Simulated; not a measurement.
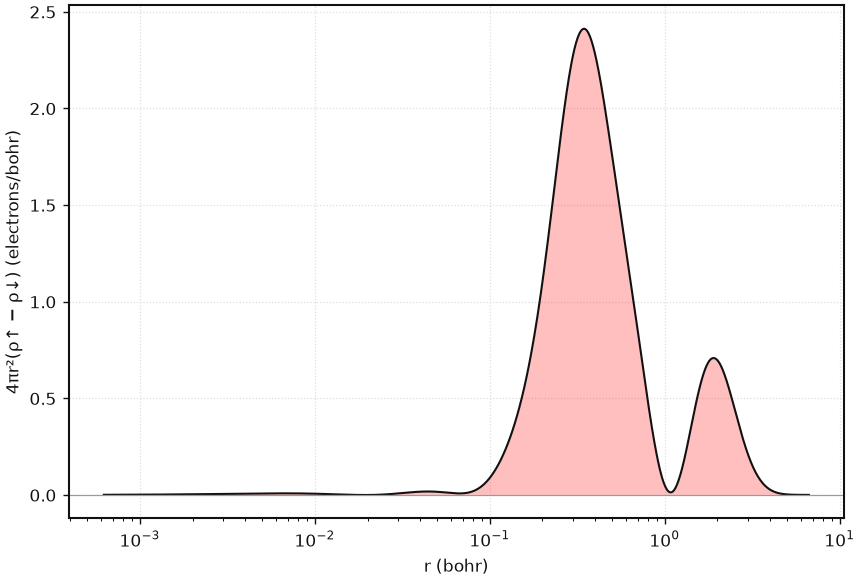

Tl³⁺ (Z = 81, 78 electrons); electrons: [Xe] 4f13 5d10 6s1 (high spin). Theory: scalar-relativistic Kohn-Sham, PBEsol, spin-polarised, spherical densities, finite nucleus (computed with the in-house radial solver).

The plot shows the radial spin density.

What does the plot show?

Answer. The curve integrates to 2 unpaired electrons, held by 4f (+1) and 6s (+1). Its largest value, 2.41 electrons/bohr, lies near r = 0.34 bohr. Regions of the opposite sign are negligible.

Cost: the run behind this needed 0.23 s of wall time on one thread (processor not recorded).
